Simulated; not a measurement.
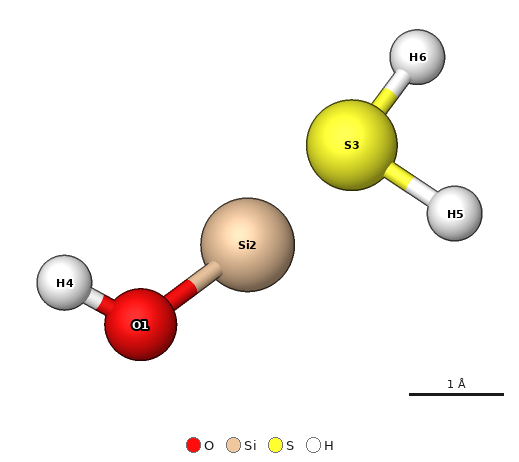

The input geometry (ball-and-stick view, seen at a tilt; atoms are numbered from 1 in the order of the input). Bond lengths as drawn: H–O 0.96 Å, H–S 1.34 to 1.35 Å and O–Si 1.67 Å.

# SiH3SO: single-point calculation

- system: SiH3SO, multiplicity 2
- method: UKS PBE0-D4/def2-TZVPP

The geometry comes from this level: PBE0-D4/def2-TZVP.

Input file:
```yaml
crystal:
  periodic: [false, false, false]
  atoms:
    - {symbol: O, position_ang: [-0.614032, -0.436414, -1.320885]}
    - {symbol: Si, position_ang: [-0.573986, 0.749752, -0.143823]}
    - {symbol: S, position_ang: [1.073394, -0.622717, 1.446923]}
    - {symbol: H, position_ang: [-1.262049, -1.138244, -1.224912]}
    - {symbol: H, position_ang: [2.303630, -0.112545, 1.243758]}
    - {symbol: H, position_ang: [0.875018, 0.128177, 2.541782]}
basis:
  gaussian: {orbitals: def2-TZVPP}
magnetization: {spin_polarized: true, initial_magnetization: 1}
hamiltonian: {xc: pbe0, dispersion: d4}
output: {orbitals: {seedname: orbitals}}
```

Machine: 2 threads of Arm Neoverse V1, 23 GiB of memory available, shared host.

Launched with:
```bash
dft run in.yaml --threads 2 --pin off --events-out ev --progress --plain --max-ram 4352MiB
```

The program's output:
```
Functional definition: PBE0
  name "PBE0"
  cite "Adamo & Barone, J. Chem. Phys. 110, 6158 (1999) doi:10.1063/1.478522"
  cite "Perdew, Burke & Ernzerhof, Phys. Rev. Lett. 77, 3865 (1996) doi:10.1103/PhysRevLett.77.3865"
  parent pbe
  parameter a = 0.25
  parameter kappa = 0.804
  parameter beta = 0.06672455060314922
  exchange = (1 - a)*pbe_x(kappa = kappa, mu = beta*pi^2/3) + a*exact_x
  correlation = pbe_c(beta = beta)
934 factors; their error is unknown
mean field evaluation 1: about -20795.1464 eV, gradient 3.9e1 eV
mean field evaluation 2: about -20775.4858 eV, gradient 7.9e1 eV
mean field evaluation 4: about -20800.2010 eV, gradient 2.6e0 eV
mean field evaluation 8: about -20800.2293 eV, gradient 5.7e-2 eV
mean field evaluation 16: about -20800.2592 eV, gradient 4.4e-4 eV
mean field -20800.25918820 eV, -764.3954262443 hartree, gradient 1.7e-5 eV, S^2 0.759687; 0 other end points of the search recorded, 0 dependent functions left out
reference -20800.25921528 eV, -764.3954272396 hartree; 21, 20 occupied and 136, 137 virtual orbitals, 934 factors
Total energy: -20800.35984359 eV, -764.3991252618 hartree
```

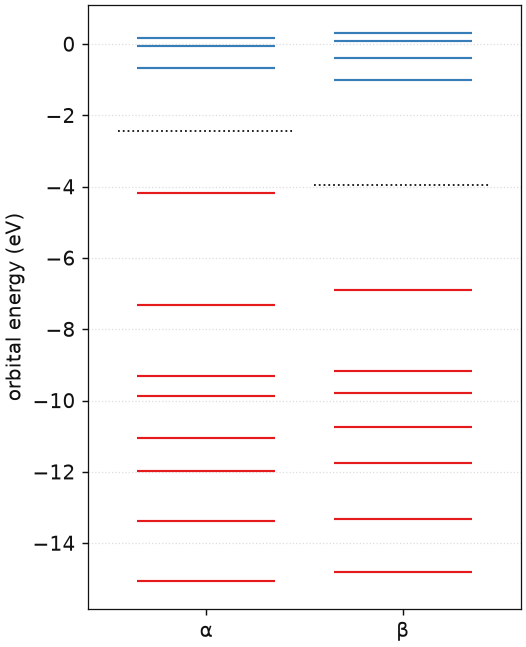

Orbital energies near the frontier for α and β spins; the dotted line parts filled from empty levels, and levels within 0.02 eV of each other stand side by side. α: highest filled −4.19 eV, lowest empty −0.68 eV, 3.51 eV apart; β: highest filled −6.88 eV, lowest empty −1.01 eV, 5.87 eV apart.

Summary:

```json
{"quantity": "outcome", "value": "converged"}
{"quantity": "total energy", "value": "−20800.3598 eV"}
{"quantity": "mean-field energy", "value": "−20800.2592 eV"}
{"quantity": "dispersion energy", "value": "−0.1006 eV"}
{"quantity": "⟨S²⟩", "value": "0.760"}
{"quantity": "SCF solution under orbital rotations", "value": "stable"}
{"quantity": "HOMO (either spin)", "value": "−4.19 eV"}
{"quantity": "LUMO (either spin)", "value": "−1.01 eV"}
{"quantity": "wall time", "value": "4 s (CPU time 7.7 s)"}
{"quantity": "peak memory", "value": "0.38 GiB"}
```
